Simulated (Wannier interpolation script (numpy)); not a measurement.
# Anomalous Nernst and Hall conductivity of Fe

Fe, cubic, space group Im3̄m (No. 229); a = 2.886 Å. Bands with spin–orbit coupling from PBEsol in Quantum ESPRESSO were turned into Wannier functions on 7 × 7 × 7 k-points and interpolated to 105 × 105 × 105 for the sum, with Fermi occupations at 300 K. The Hall and Nernst conductivities are counted along the magnetisation, which lies along a cube edge.

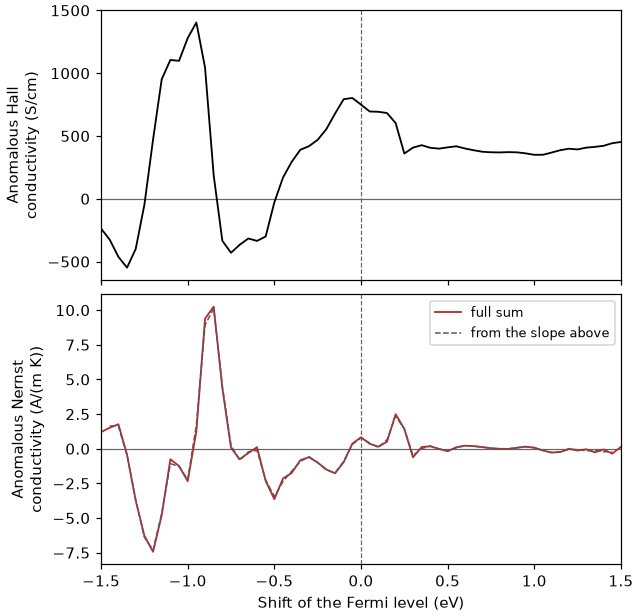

At the Fermi level the Hall conductivity is 750 S/cm and the Nernst conductivity 0.83 A/(m K). The dashed line is the Mott formula, α = −(π²/3)(k_B²T/e) dσ/dE, taken on the upper curve with its step of 0.05 eV. It gives 0.79 A/(m K) at zero shift, close to the full sum. The Nernst conductivity lies farthest from zero at −0.85 eV, with 10.25 A/(m K), where the Hall curve is steep. Moving along the axis means filling or emptying the same bands, so it only hints at what an alloy would do. The sum holds the intrinsic contribution only, without scattering.

Unless a measurement is named, the values are calculated.

Measured cost of this study's runs, whether or not they are used above (PBEsol, spin-orbit, Fe, 1 atom, cutoff 1047.6 eV), on shared hosts:

| program | run | k-mesh | hardware | wall time |
| --- | --- | --- | --- | --- |
| Quantum ESPRESSO's pw.x | SCF | 10×10×10 | 2 MPI ranks of Arm Neoverse V2 | 53 s |
| Quantum ESPRESSO's pw.x | states at fixed density | 7×7×7 | 2 MPI ranks of Arm Neoverse V2 | 2.5 min |
| Wannier interpolation script | sums over meshes up to 105×105×105 | 7×7×7 | 2 threads of Arm Neoverse V2 | 52 s |

Each time is that of one step. Some steps read the files of earlier runs, which need not all be listed here.
